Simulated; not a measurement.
# V (Im-3m) as a conductor: channels at the Fermi level, part 3 of 3

Is V (Im-3m) a good ballistic conductor?

unnamed code; plane-wave DFT, PBE, PAW files; ballistic transport by layer matching (Landauer), zero bias.

So far. Step 5 (Current along the normal of (111)): The ballistic conductance of the lead is 2.0e15 S/m², 0.62 % under the 2.0e15 S/m² of the last finished run, within the error estimates, leads' steps apart, of 3 and 2.1 %.

## 8. Transmission mesh of span 40 Å

This rung of the mesh ladder takes 18×18 points.

Contents of input.yaml:

```yaml
crystal:
  lattice:
    - [2.6205928719, 0.0, 0.0]
    - [-0.8735309573, 2.4707186539, 0.0]
    - [0.0, 0.0, 4.2794102397]
  atoms:
    - { symbol: V, position: [0.0, 0.0, 0.0] }
    - { symbol: V, position: [0.5, 0.5, 0.5] }
hamiltonian:
  xc: pbe
scf:
  occupations: { method: fermi_dirac, width: 0.1 }
kpoints:
  mp_grid: { grid: [16, 16, 9] }
output:
  transmission:
    leads: [[0, 0]]
    kmesh: [18, 18]
    e_range: [-0.27, 0.27]
    de: 0.036
```

The run is started by

```console
> dft run input.yaml --threads 4 --pin off --max-ram 14336MiB --backend cpu --events-out ev --progress --plain --runs-dir out
```

Numbers of over 12 decimals in the logs are rounded to 6 here.

The log of the run:

```text
[...]
Crystal: 2 atoms, lattice volume = 27.708 Å³
Basis set: ecut = 420 eV, 525 PW (Γ)
Bands: 17, of which v1, the nominal top of the filled ones, is band 13 counted from 1 (12 counted from 0)
Symmetry: 16 space group operations
[...]
k-points: 365 of 2304
[...]
SCF iter   1: F=—  HF=-5824.867356 eV  |F-HF|=—  |Δ(HF+E_count)|=         —  Δρ=3.90e-3  dr2=1.20e-3  ethr=1.77e-3  ⟨swp⟩=3.8  Hψ=22526  notcnv=0
[...]
SCF iter   6: F=-5824.867771 eV  HF=-5824.867771 eV  |F-HF|=1.97e-10  |Δ(HF+E_count)|=  7.18e-10  Δρ=1.35e-6  dr2=3.22e-10  ethr=9.35e-12  ⟨swp⟩=1.0  Hψ=13945  notcnv=0
SCF 1 converged in 6 iterations: F = -5824.867771 eV  dr2 = 3.22e-10
[...]
transmission: 60 of 546 steps passed
transmission: 114 of 546 steps passed
[...]
transmission: 546 of 546 steps passed
SCF converged after 6 iterations
Free energy (F): -5824.867771 eV
[...]
Internal energy: -5824.748846 eV  (E = F + TS)
E sigma→0 (E₀):  -5824.808308 eV
Entropy (-TS):   -0.118925 eV (-59.462 meV/atom)
Fermi energy:    16.016784 eV
[...]
--- Band table (eV; the first three rows and the last of 365) ---
  k-point 0: bands = [... 9 lower, 12.9138, 14.9224, 16.4063, 16.4063, 16.4064, 17.5346, 18.3450, 18.3515]
  k-point 1: bands = [... 9 lower, 12.9013, 14.9619, 16.3551, 16.3959, 16.4924, 17.2271, 18.2923, 18.3491]
  k-point 2: bands = [... 9 lower, 12.8123, 15.0771, 16.2104, 16.3485, 16.6029, 16.7451, 18.1544, 18.2990]
  k-point 364: bands = [... 9 lower, 13.8041, 14.1889, 14.7622, 16.3881, 17.1273, 17.4622, 17.6987, 19.7522]
--- Transmission ---
  basis      : 63 plane waves across, 6 finite elements along
  points     : 91, standing for a mesh of 18 x 18
[...]
crystal 0  : V2, at the sites [0, 0], period 4.2794 Å: whole cells are its period
[...]
filled         : 18.3 meV over the level at which it is neutral
    channels       : 1.700617e0 a spin
[...]
slowest decay  : 0.0848 /Å at (0.5000, 0.1667)
```

Elapsed: 23 s, on 4 threads of Arm Neoverse V1, shared host; peak memory 0.41 GiB; 79 s of CPU time.

The run finished with changed settings (output.transmission.kmesh = [18, 18]); it serves as a test.

## 9. Transmission mesh of span 130 Å: output.transmission.kmesh = [54, 54]

This rung of the mesh ladder takes 54×54 points.

Changes to input.yaml since step 8:

```diff
@@ -17,3 +17,3 @@
     leads: [[0, 0]]
-    kmesh: [18, 18]
+    kmesh: [54, 54]
     e_range: [-0.27, 0.27]
```

The log of the run:

```text
[...]
Crystal: 2 atoms, lattice volume = 27.708 Å³
Basis set: ecut = 420 eV, 525 PW (Γ)
Bands: 17, of which v1, the nominal top of the filled ones, is band 13 counted from 1 (12 counted from 0)
Symmetry: 16 space group operations
[...]
k-points: 365 of 2304
[...]
SCF iter   1: F=—  HF=-5824.867356 eV  |F-HF|=—  |Δ(HF+E_count)|=         —  Δρ=3.90e-3  dr2=1.20e-3  ethr=1.77e-3  ⟨swp⟩=3.8  Hψ=22526  notcnv=0
[...]
SCF iter   6: F=-5824.867771 eV  HF=-5824.867771 eV  |F-HF|=1.97e-10  |Δ(HF+E_count)|=  7.18e-10  Δρ=1.35e-6  dr2=3.22e-10  ethr=9.35e-12  ⟨swp⟩=1.0  Hψ=13945  notcnv=0
SCF 1 converged in 6 iterations: F = -5824.867771 eV  dr2 = 3.22e-10
[...]
transmission: 456 of 4542 steps passed
transmission: 912 of 4542 steps passed
[...]
transmission: 4542 of 4542 steps passed
SCF converged after 6 iterations
Free energy (F): -5824.867771 eV
[...]
Internal energy: -5824.748846 eV  (E = F + TS)
E sigma→0 (E₀):  -5824.808308 eV
Entropy (-TS):   -0.118925 eV (-59.462 meV/atom)
Fermi energy:    16.016784 eV
[...]
--- Band table (eV; the first three rows and the last of 365) ---
  k-point 0: bands = [... 9 lower, 12.9138, 14.9224, 16.4063, 16.4063, 16.4064, 17.5346, 18.3450, 18.3515]
  k-point 1: bands = [... 9 lower, 12.9013, 14.9619, 16.3551, 16.3959, 16.4924, 17.2271, 18.2923, 18.3491]
  k-point 2: bands = [... 9 lower, 12.8123, 15.0771, 16.2104, 16.3485, 16.6029, 16.7451, 18.1544, 18.2990]
  k-point 364: bands = [... 9 lower, 13.8041, 14.1889, 14.7622, 16.3881, 17.1273, 17.4622, 17.6987, 19.7522]
--- Transmission ---
  basis      : 63 plane waves across, 6 finite elements along
  points     : 757, standing for a mesh of 54 x 54
[...]
crystal 0  : V2, at the sites [0, 0], period 4.2794 Å: whole cells are its period
[...]
filled         : 19.7 meV over the level at which it is neutral
    channels       : 1.653292e0 a spin
[...]
slowest decay  : 0.0223 /Å at (0.2593, 0.0741)
```

It took 2.8 min on 4 threads; peak memory 0.41 GiB; 9.4 min of CPU time.

Numbers from this step:

| Quantity | Value |
| --- | --- |
| free energy | -5824.8678 eV |
| energy at zero smearing | -5824.8083 eV |
| cell area | 6.475 Å² |
| estimated errors of the lead's conductance | 0, 1.2, 2.2 % (band edges, k-mesh, distance from neutral) |
| lead conductance per cell | 1.690 G₀ |

Per spin. Open channels, zone mean, lead against energy, zero at the Fermi level:

| energy (eV) | open channels, zone mean, lead |
| --- | --- |
| -0.270 | 1.88 |
| -0.234 | 2.00 |
| -0.198 | 1.97 |
| -0.162 | 1.92 |
| -0.126 | 1.90 |
| -0.090 | 1.87 |
| -0.054 | 1.81 |
| -0.018 | 1.71 |
| 0.018 | 1.65 |
| 0.054 | 1.60 |
| 0.090 | 1.53 |
| 0.126 | 1.48 |
| 0.162 | 1.43 |
| 0.198 | 1.35 |
| 0.234 | 1.28 |
| 0.270 | 1.22 |

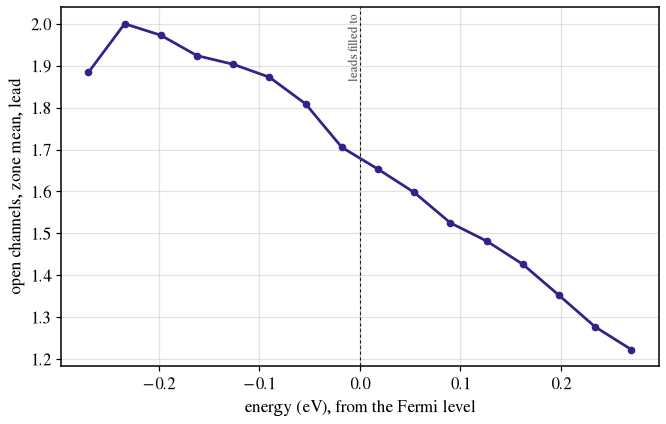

Open channels, zone mean, lead against energy.

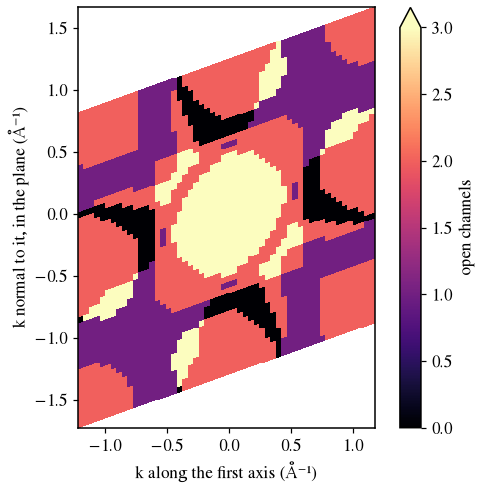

Open channels over k1 and k2. At -0.0180 eV from the Fermi level (the log's summary may quote the solved energy on the other side of it).

K parallel (0, 0); listed up to 1.5 Å⁻¹. Im kz of the slowest decaying states against energy, zero at the Fermi level:

| energy (eV) | decay 1 (Å⁻¹) | decay 2 (Å⁻¹) | decay 3 (Å⁻¹) | decay 4 (Å⁻¹) |
| --- | --- | --- | --- | --- |
| -0.270 | 0.186 | 0.443 | 0.872 | 1.36 |
| -0.234 | 0.171 | 0.431 | 0.859 | 1.35 |
| -0.198 | 0.153 | 0.418 | 0.845 | 1.35 |
| -0.162 | 0.132 | 0.406 | 0.831 | 1.35 |
| -0.126 | 0.106 | 0.393 | 0.817 | 1.34 |
| -0.090 | 0.0673 | 0.379 | 0.802 | 1.34 |
| -0.054 | 0.365 | 0.786 | 1.33 | - |
| -0.018 | 0.350 | 0.769 | 1.33 | - |
| 0.018 | 0.335 | 0.752 | 1.32 | - |
| 0.054 | 0.318 | 0.733 | 1.32 | - |
| 0.090 | 0.301 | 0.714 | 1.31 | - |
| 0.126 | 0.283 | 0.693 | 1.31 | - |
| 0.162 | 0.263 | 0.670 | 1.30 | - |
| 0.198 | 0.241 | 0.645 | 1.29 | - |
| 0.234 | 0.218 | 0.618 | 1.29 | - |
| 0.270 | 0.191 | 0.587 | 1.28 | - |

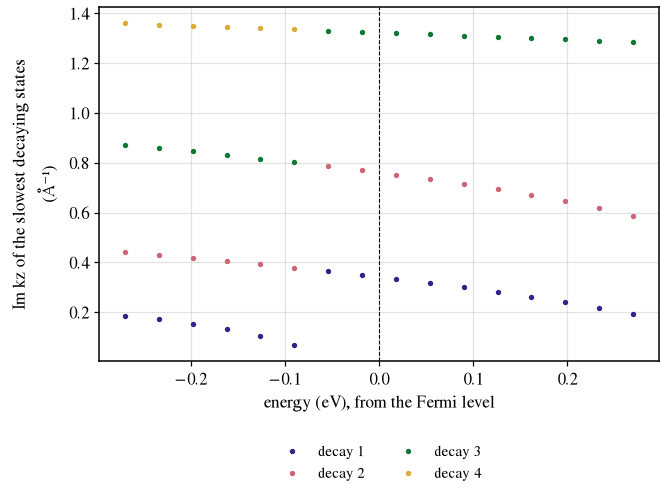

Im kz of the slowest decaying states against energy.

## 10. Conductance against the mesh

This step: plane-wave DFT, PBE, PAW files; ballistic transport by layer matching (Landauer), zero bias; conductance against the mesh across the current.

The ballistic conductance of the lead by span of the mesh:

| span of the mesh (Å) | ballistic conductance of the lead (S/m²) |
| --- | --- |
| 20.0 | 1.9e15 |
| 40.0 | 2.1e15 |
| 80.0 | 2.0e15 |
| 130.0 | 2.0e15 |

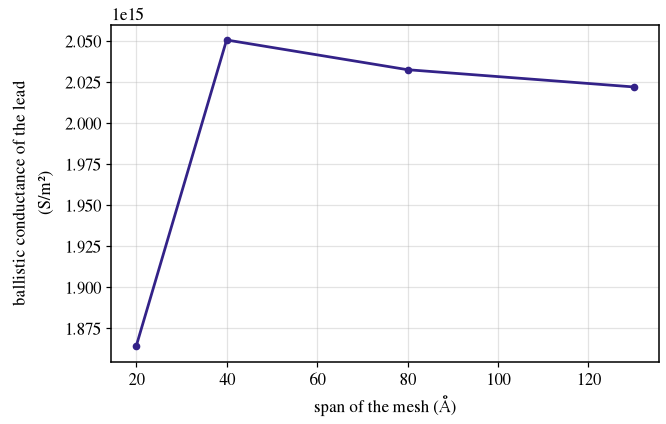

Ballistic conductance of the lead, plotted against span of the mesh.

## 11. What came out

```yaml
sharvin_conductance_along_the_normal_of_100: 2.1e15 S/m²
sharvin_conductance_along_the_normal_of_110: 2.0e15 S/m²
sharvin_conductance_along_the_normal_of_111: 2.0e15 S/m²
dos_at_the_fermi_level_per_atom: 1.86 states/eV an atom
r_m_s_fermi_speed: 4.2e5 m/s
resistivity_x_relaxation_time: 8.0e-22 Ω m s
```

What this shows: V (Im-3m) conducts ballistically at 2.0 to 2.1×10¹⁵ S/m², above copper's free-electron value, G0 k_F²/4π = 1.14×10¹⁵ S/m² for k_F = 1.36 Å⁻¹. The mean over these directions is 2.0×10¹⁵ S/m²; for a spherical Fermi surface 3/(4 G/A) would give ρλ = 3.7×10⁻¹⁶ Ω m², and narrow wires want a small ρλ. The best direction conducts 3.8 % more than the worst; with an error estimate of up to 3 % on each value, that isn't resolved. This Fermi surface has several sheets, so the spherical formula is a guide alone. With the measured resistivity, 20.2 µΩ cm at 300 K (CRC Handbook of Chemistry and Physics, 84th ed., 2003, Electrical Resistivity of Pure Metals), ρτ gives a relaxation time of 4.0 fs and a mean free path near 1.7 nm. A ballistic conductance counts channels; it says nothing of how often electrons scatter.

[Logs are printed without paths, hosts, clocks, repeated set-up lines and the standing remarks that a program may print on its own settings, such as how far it seeks lower states.]

[Hosts, paths, dates, database ids (printed as entryN), source tags and the programs' standing remarks are cut or masked in the printed files.]
